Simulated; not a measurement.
**NdMnAsO: which magnetic order is lowest**

Does NdMnAsO prefer parallel or opposed moments?

Program: an electronic-structure code. Level of theory: PBE with U = 6 eV on Nd f; plane-wave spin-polarised DFT, collinear, default PAW files, self-consistent single point. Results are calculated unless marked as measured.

The experiments to compare with:

“The Electronic and Magnetic Properties of Magnetoresistant Nd1-xSrxMnAsO Oxyarsenides” (2015, arxiv:1501.02996) quotes from earlier work for NdMnAsO, tetragonal ZrCuSiAs type (powder): moment (Mn ordered moment at low temperature) 3.6 ± 0.01 μB [literature value quoted from earlier work; exact measurement temperature not stated].

For NdMnAsO, tetragonal ZrCuSiAs type (solid-state synthesised polycrystal, 1.6 K), “Nd induced Mn spin-reorientation transition in NdMnAsO” (2010, arxiv:1010.6145) gives, by neutron powder diffraction, Rietveld: moment (Nd ordered moment in ab plane) 1.94 ± 0.01 μB.

Report form: the programs' logs are mostly left out.

In doubt: warnings of the run leave room for a lower electronic state (step 2), so energies may not be the lowest and differences between runs may mislead; a part-filled 4f shell, where there is one, can sit in one of many states, so energies may not be the lowest and differences between runs may mislead.

**1. Starting point**

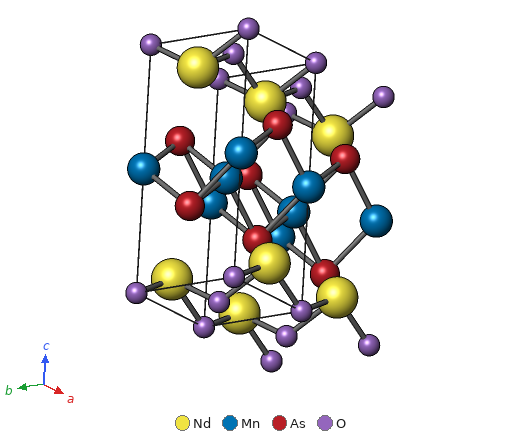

Start, viewed from a free direction; neodymium yellow, manganese blue, arsenic red, oxygen purple. 2×1×1 cells are drawn. Some periodic images of atoms are drawn too.

**2. Order 1, typed as ferro ++++**

The first start has every moment pointing the same way.

input.yaml reads:

```yaml
crystal:
  lattice:
    - [4.158591, 0.0, 0.0]
    - [0.0, 4.158591, 0.0]
    - [0.0, 0.0, 9.159146]
  atoms:
    - { symbol: Nd, position: [0.0, 0.5, 0.876176], spin: 3.0 }
    - { symbol: Nd, position: [0.5, 0.0, 0.123824], spin: 3.0 }
    - { symbol: Mn, position: [0.5, 0.5, 0.5], spin: 3.5 }
    - { symbol: Mn, position: [0.0, 0.0, 0.5], spin: 3.5 }
    - { symbol: As, position: [0.0, 0.5, 0.318588] }
    - { symbol: As, position: [0.5, 0.0, 0.681412] }
    - { symbol: O, position: [0.5, 0.5, 0.0] }
    - { symbol: O, position: [0.0, 0.0, 0.0] }
magnetization:
  spin_polarized: true
kpoints:
  mp_grid: { grid: [8, 8, 4] }
hamiltonian:
  xc: pbe
  hubbard: { sites: [{ species: Nd, l: f, u_eff: 6.0 }] }
scf:
  occupations: { method: fermi_dirac, width: 0.1 }
checkpoint:
  write: ground.run
  compress: false
  write_wavefunctions: false
  write_every: 100000
```

The run is started by

```
$ dft run input.yaml --threads 4 --pin off --max-ram 8192MiB --backend cpu --events-out ev --progress --plain --runs-dir out
```

It took 2.7 min on 4 threads of Arm Neoverse V1, shared host; peak memory 1.9 GiB.

Site moment by atom:

| atom | site moment (μB) |
| --- | --- |
| Nd1 | 2.89 |
| Nd2 | 2.89 |
| Mn3 | 3.75 |
| Mn4 | 3.75 |
| As5 | -0.05 |
| As6 | -0.05 |
| O7 | -0.02 |
| O8 | -0.02 |

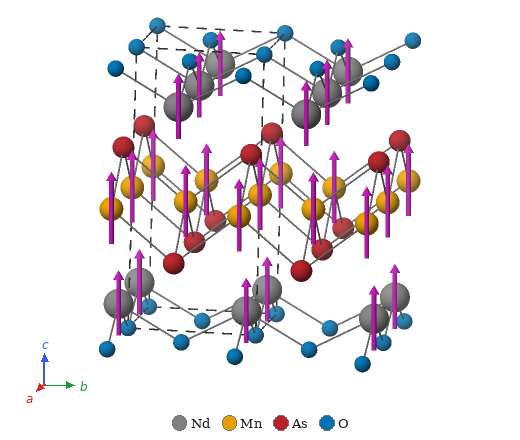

Site moment as arrows, the longest 3.75 μB. Up and down stand for the sign. Arrows give size and sign along the axis of quantisation, drawn up and down the page. 2×2×1 cells are drawn. Some periodic images of atoms are drawn too.

The run ends ferromagnetic, with moments up to 3.75 μB.

**3. Start 2: antiferro q=(0,1/2,1/2) +−+−+−+−**

Wavevectors q are in fractions of the reciprocal vectors of the first cell as typed.

Opposed moments come next.

To compare like with like, the orbital state of the lowest run so far is carried over.

The cell is doubled to 16 atoms to hold this order.

input.yaml reads:

```yaml
crystal:
  lattice:
    - [4.158591, 0.0, 0.0]
    - [0.0, 8.317182, 0.0]
    - [0.0, 4.158591, 9.159146]
  atoms:
    - { symbol: Nd, position: [0.0, 0.811912, 0.876176], spin: 3.0 }
    - { symbol: Nd, position: [0.0, 0.311912, 0.876176], spin: -3.0 }
    - { symbol: Nd, position: [0.5, 0.938088, 0.123824], spin: 3.0 }
    - { symbol: Nd, position: [0.5, 0.438088, 0.123824], spin: -3.0 }
    - { symbol: Mn, position: [0.5, 0.0, 0.5], spin: 3.5 }
    - { symbol: Mn, position: [0.5, 0.5, 0.5], spin: -3.5 }
    - { symbol: Mn, position: [0.0, 0.75, 0.5], spin: 3.5 }
    - { symbol: Mn, position: [0.0, 0.25, 0.5], spin: -3.5 }
    - { symbol: As, position: [0.0, 0.090706, 0.318588] }
    - { symbol: As, position: [0.0, 0.590706, 0.318588] }
    - { symbol: As, position: [0.5, 0.659294, 0.681412] }
    - { symbol: As, position: [0.5, 0.159294, 0.681412] }
    - { symbol: O, position: [0.5, 0.25, 0.0] }
    - { symbol: O, position: [0.5, 0.75, 0.0] }
    - { symbol: O, position: [0.0, 0.0, 0.0] }
    - { symbol: O, position: [0.0, 0.5, 0.0] }
magnetization:
  spin_polarized: true
kpoints:
  mp_grid: { grid: [8, 5, 4] }
hamiltonian:
  xc: pbe
  hubbard:
    occupation_matrices:
      a0_more:
        matrix:
          - [0.2866, 0.0, 0.0, 0.0, 0.4363, 0.0, 0.0]
          - [0.0, 0.5613, 0.4224, 0.0, 0.0, -0.2142, -0.1188]
          - [0.0, 0.4224, 0.5613, 0.0, 0.0, 0.1188, 0.2142]
          - [0.0, 0.0, 0.0, 0.0276, 0.0, 0.0, 0.0]
          - [0.4363, 0.0, 0.0, 0.0, 0.7233, 0.0, 0.0]
          - [0.0, -0.2142, 0.1188, 0.0, 0.0, 0.4444, 0.4185]
          - [0.0, -0.1188, 0.2142, 0.0, 0.0, 0.4185, 0.4444]
      a0_less:
        matrix:
          - [0.0083, 0.0, 0.0, 0.0, -0.0004, 0.0, 0.0]
          - [0.0, 0.0067, -0.0003, 0.0, 0.0, -0.0019, 0.0001]
          - [0.0, -0.0003, 0.0067, 0.0, 0.0, -0.0001, 0.0019]
          - [0.0, 0.0, 0.0, 0.018, 0.0, 0.0, 0.0]
          - [-0.0004, 0.0, 0.0, 0.0, 0.0094, 0.0, 0.0]
          - [0.0, -0.0019, -0.0001, 0.0, 0.0, 0.0115, -0.0006]
          - [0.0, 0.0001, 0.0019, 0.0, 0.0, -0.0006, 0.0115]
      a1_more:
        matrix:
          - [0.2866, 0.0, 0.0, 0.0, 0.4363, 0.0, 0.0]
          - [0.0, 0.5613, 0.4224, 0.0, 0.0, -0.2142, -0.1188]
          - [0.0, 0.4224, 0.5613, 0.0, 0.0, 0.1188, 0.2142]
          - [0.0, 0.0, 0.0, 0.0276, 0.0, 0.0, 0.0]
          - [0.4363, 0.0, 0.0, 0.0, 0.7233, 0.0, 0.0]
          - [0.0, -0.2142, 0.1188, 0.0, 0.0, 0.4444, 0.4185]
          - [0.0, -0.1188, 0.2142, 0.0, 0.0, 0.4185, 0.4444]
      a1_less:
        matrix:
          - [0.0083, 0.0, 0.0, 0.0, -0.0004, 0.0, 0.0]
          - [0.0, 0.0067, -0.0003, 0.0, 0.0, -0.0019, 0.0001]
          - [0.0, -0.0003, 0.0067, 0.0, 0.0, -0.0001, 0.0019]
          - [0.0, 0.0, 0.0, 0.018, 0.0, 0.0, 0.0]
          - [-0.0004, 0.0, 0.0, 0.0, 0.0094, 0.0, 0.0]
          - [0.0, -0.0019, -0.0001, 0.0, 0.0, 0.0115, -0.0006]
          - [0.0, 0.0001, 0.0019, 0.0, 0.0, -0.0006, 0.0115]
    sites:
      - { site: 0, l: f, u_eff: 6.0, starting_ns: [{ spin: up, occupation_matrix: a0_more }, { spin: down, occupation_matrix: a0_less }] }
      - { site: 1, l: f, u_eff: 6.0, starting_ns: [{ spin: up, occupation_matrix: a0_less }, { spin: down, occupation_matrix: a0_more }] }
      - { site: 2, l: f, u_eff: 6.0, starting_ns: [{ spin: up, occupation_matrix: a1_more }, { spin: down, occupation_matrix: a1_less }] }
      - { site: 3, l: f, u_eff: 6.0, starting_ns: [{ spin: up, occupation_matrix: a1_less }, { spin: down, occupation_matrix: a1_more }] }
scf:
  occupations: { method: fermi_dirac, width: 0.1 }
  lower_state_search: "off"
checkpoint:
  write: ground.run
  compress: false
  write_wavefunctions: false
  write_every: 100000
```

The job ended after 5.1 min (4 threads; peak memory 5.3 GiB; 20 min of CPU time).

Site moment by atom:

| atom | site moment (μB) |
| --- | --- |
| Nd1 | 2.88 |
| Nd2 | -2.88 |
| Nd3 | 2.88 |
| Nd4 | -2.88 |
| Mn5 | 3.77 |
| Mn6 | -3.77 |
| Mn7 | 3.77 |
| Mn8 | -3.77 |
| As9 | 0.00 |
| As10 | 0.00 |
| As11 | 0.00 |
| As12 | 0.00 |
| O13 | 0.01 |
| O14 | -0.01 |
| O15 | -0.01 |
| O16 | 0.01 |

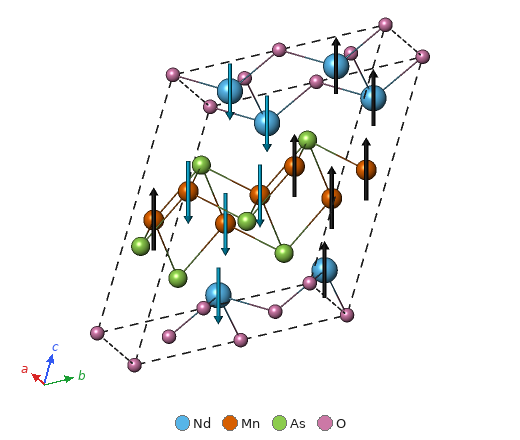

Site moment as arrows, the longest 3.77 μB. Up and down stand for the sign. Arrows give size and sign along the axis of quantisation, drawn up and down the page. The two directions have two colours. Bonds to atoms that aren't drawn are left out. Some periodic images of atoms are drawn too.

The run ends antiferromagnetic, with moments up to 3.77 μB, 59.2 meV an atom below the first run in free energy.

**4. Start 3: antiferro q=(1/2,1/2,0) +−+−+−+−**

To compare like with like, the orbital state of the lowest run so far is carried over.

The cell is doubled to 16 atoms to hold this order.

This run holds the same structure in another cell (a 4.159 → 8.317 Å, b 8.317 → 5.881 Å, c 10.059 → 9.159 Å, α 65.6 → 90.0°, γ 90.0 → 45.0°).

input.yaml reads:

```yaml
crystal:
  lattice:
    - [8.317182, 0.0, 0.0]
    - [4.158591, 4.158591, 0.0]
    - [0.0, 0.0, 9.159146]
  atoms:
    - { symbol: Nd, position: [0.75, 0.5, 0.876176], spin: 3.0 }
    - { symbol: Nd, position: [0.25, 0.5, 0.876176], spin: -3.0 }
    - { symbol: Nd, position: [0.25, 0.0, 0.123824], spin: 3.0 }
    - { symbol: Nd, position: [0.75, 0.0, 0.123824], spin: -3.0 }
    - { symbol: Mn, position: [0.0, 0.5, 0.5], spin: 3.5 }
    - { symbol: Mn, position: [0.5, 0.5, 0.5], spin: -3.5 }
    - { symbol: Mn, position: [0.0, 0.0, 0.5], spin: 3.5 }
    - { symbol: Mn, position: [0.5, 0.0, 0.5], spin: -3.5 }
    - { symbol: As, position: [0.75, 0.5, 0.318588] }
    - { symbol: As, position: [0.25, 0.5, 0.318588] }
    - { symbol: As, position: [0.25, 0.0, 0.681412] }
    - { symbol: As, position: [0.75, 0.0, 0.681412] }
    - { symbol: O, position: [0.0, 0.5, 0.0] }
    - { symbol: O, position: [0.5, 0.5, 0.0] }
    - { symbol: O, position: [0.0, 0.0, 0.0] }
    - { symbol: O, position: [0.5, 0.0, 0.0] }
magnetization:
  spin_polarized: true
kpoints:
  mp_grid: { grid: [4, 8, 4] }
hamiltonian:
  xc: pbe
  hubbard:
    occupation_matrices:
      a0_more:
        matrix:
          - [0.2887, 0.0005, 0.0022, -0.0006, 0.4394, -0.0012, -0.0013]
          - [0.0005, 0.559, 0.4234, -0.003, -0.0032, -0.2123, -0.1209]
          - [0.0022, 0.4234, 0.5628, -0.0013, 0.0017, 0.1193, 0.2122]
          - [-0.0006, -0.003, -0.0013, 0.0245, -0.0022, 0.0019, 0.0011]
          - [0.4394, -0.0032, 0.0017, -0.0022, 0.7186, 0.0006, -0.0013]
          - [-0.0012, -0.2123, 0.1193, 0.0019, 0.0006, 0.443, 0.4195]
          - [-0.0013, -0.1209, 0.2122, 0.0011, -0.0013, 0.4195, 0.4452]
      a0_less:
        matrix:
          - [0.0096, 0.0, 0.0003, -0.0005, -0.0006, 0.0, -0.0004]
          - [0.0, 0.007, -0.0003, 0.0001, 0.0001, -0.0019, 0.0002]
          - [0.0003, -0.0003, 0.007, -0.0002, 0.0, -0.0001, 0.0018]
          - [-0.0005, 0.0001, -0.0002, 0.0195, 0.0, 0.0, 0.0003]
          - [-0.0006, 0.0001, 0.0, 0.0, 0.0099, 0.0, 0.0]
          - [0.0, -0.0019, -0.0001, 0.0, 0.0, 0.0118, -0.0006]
          - [-0.0004, 0.0002, 0.0018, 0.0003, 0.0, -0.0006, 0.0119]
      a1_more:
        matrix:
          - [0.2887, 0.0005, 0.0022, -0.0006, 0.4394, -0.0012, -0.0013]
          - [0.0005, 0.559, 0.4234, -0.003, -0.0032, -0.2123, -0.1209]
          - [0.0022, 0.4234, 0.5628, -0.0013, 0.0017, 0.1193, 0.2122]
          - [-0.0006, -0.003, -0.0013, 0.0245, -0.0022, 0.0019, 0.0011]
          - [0.4394, -0.0032, 0.0017, -0.0022, 0.7186, 0.0006, -0.0013]
          - [-0.0012, -0.2123, 0.1193, 0.0019, 0.0006, 0.443, 0.4195]
          - [-0.0013, -0.1209, 0.2122, 0.0011, -0.0013, 0.4195, 0.4452]
      a1_less:
        matrix:
          - [0.0096, 0.0, 0.0003, -0.0005, -0.0006, 0.0, -0.0004]
          - [0.0, 0.007, -0.0003, 0.0001, 0.0001, -0.0019, 0.0002]
          - [0.0003, -0.0003, 0.007, -0.0002, 0.0, -0.0001, 0.0018]
          - [-0.0005, 0.0001, -0.0002, 0.0195, 0.0, 0.0, 0.0003]
          - [-0.0006, 0.0001, 0.0, 0.0, 0.0099, 0.0, 0.0]
          - [0.0, -0.0019, -0.0001, 0.0, 0.0, 0.0118, -0.0006]
          - [-0.0004, 0.0002, 0.0018, 0.0003, 0.0, -0.0006, 0.0119]
    sites:
      - { site: 0, l: f, u_eff: 6.0, starting_ns: [{ spin: up, occupation_matrix: a0_more }, { spin: down, occupation_matrix: a0_less }] }
      - { site: 1, l: f, u_eff: 6.0, starting_ns: [{ spin: up, occupation_matrix: a0_less }, { spin: down, occupation_matrix: a0_more }] }
      - { site: 2, l: f, u_eff: 6.0, starting_ns: [{ spin: up, occupation_matrix: a1_more }, { spin: down, occupation_matrix: a1_less }] }
      - { site: 3, l: f, u_eff: 6.0, starting_ns: [{ spin: up, occupation_matrix: a1_less }, { spin: down, occupation_matrix: a1_more }] }
scf:
  occupations: { method: fermi_dirac, width: 0.1 }
  lower_state_search: "off"
checkpoint:
  write: ground.run
  compress: false
  write_wavefunctions: false
  write_every: 100000
```

Elapsed: 5.6 min, on 4 threads; peak memory 4.6 GiB.

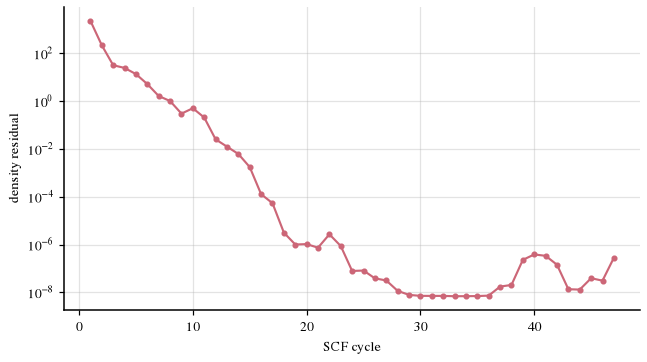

Residual by cycle in this run.

The run was cut off at its time limit.

After 47 cycles the residual stands at 2.8e-7.

The program's message: “Error: SIGTERM received: cancelled by the caller after 47 completed SCF iterations”

**5. Start 4: antiferro q=(0,0,1/2) +−+−+−+−**

To compare like with like, the orbital state of the lowest run so far is carried over.

This order needs a doubled cell of 16 atoms.

This run holds the same structure in another cell (b 8.317 → 4.159 Å, c 10.059 → 18.318 Å, α 65.6 → 90.0°).

input.yaml, the sections that differ from step 4:

```yaml
crystal:
  lattice:
    - [4.158591, 0.0, 0.0]
    - [0.0, 4.158591, 0.0]
    - [0.0, 0.0, 18.318292]
  atoms:
    - { symbol: Nd, position: [0.0, 0.5, 0.438088], spin: 3.0 }
    - { symbol: Nd, position: [0.0, 0.5, 0.938088], spin: -3.0 }
    - { symbol: Nd, position: [0.5, 0.0, 0.061912], spin: 3.0 }
    - { symbol: Nd, position: [0.5, 0.0, 0.561912], spin: -3.0 }
    - { symbol: Mn, position: [0.5, 0.5, 0.25], spin: 3.5 }
    - { symbol: Mn, position: [0.5, 0.5, 0.75], spin: -3.5 }
    - { symbol: Mn, position: [0.0, 0.0, 0.25], spin: 3.5 }
    - { symbol: Mn, position: [0.0, 0.0, 0.75], spin: -3.5 }
    - { symbol: As, position: [0.0, 0.5, 0.159294] }
    - { symbol: As, position: [0.0, 0.5, 0.659294] }
    - { symbol: As, position: [0.5, 0.0, 0.340706] }
    - { symbol: As, position: [0.5, 0.0, 0.840706] }
    - { symbol: O, position: [0.5, 0.5, 0.0] }
    - { symbol: O, position: [0.5, 0.5, 0.5] }
    - { symbol: O, position: [0.0, 0.0, 0.0] }
    - { symbol: O, position: [0.0, 0.0, 0.5] }
kpoints:
  mp_grid: { grid: [8, 8, 2] }
# magnetization, hamiltonian, scf, checkpoint: as in step 4
```

Wall time 5.4 min (4 threads); peak memory 4.9 GiB.

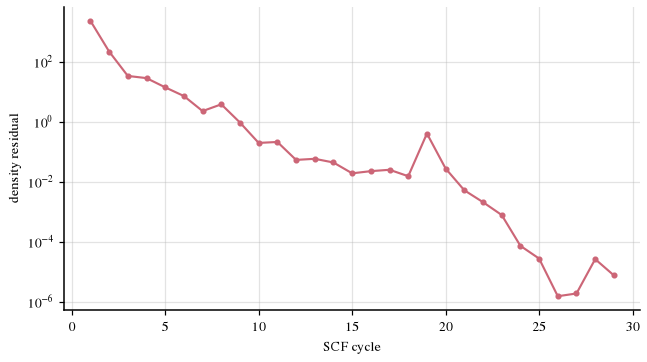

Residual by cycle in this run.

The run was cut off at its time limit.

After 29 cycles the residual stands at 7.6e-6.

The program's message: “Error: SIGTERM received: cancelled by the caller after 29 completed SCF iterations”

(Continued in part 2 of 2.)

[Logs and program files are shortened in this print: banners, set-up blocks, solver, clock and traceback lines can be left out without a mark of their own.]

[Logs are printed without paths, hosts, clocks, repeated set-up lines and the standing remarks that a program may print on its own settings, such as how far it seeks lower states.]

[Hosts, paths, dates, database ids (printed as entryN), source tags and the programs' standing remarks are cut or masked in the printed files.]

[Where a cell is said to come from a database of computed structures, the database is the Materials Project.]
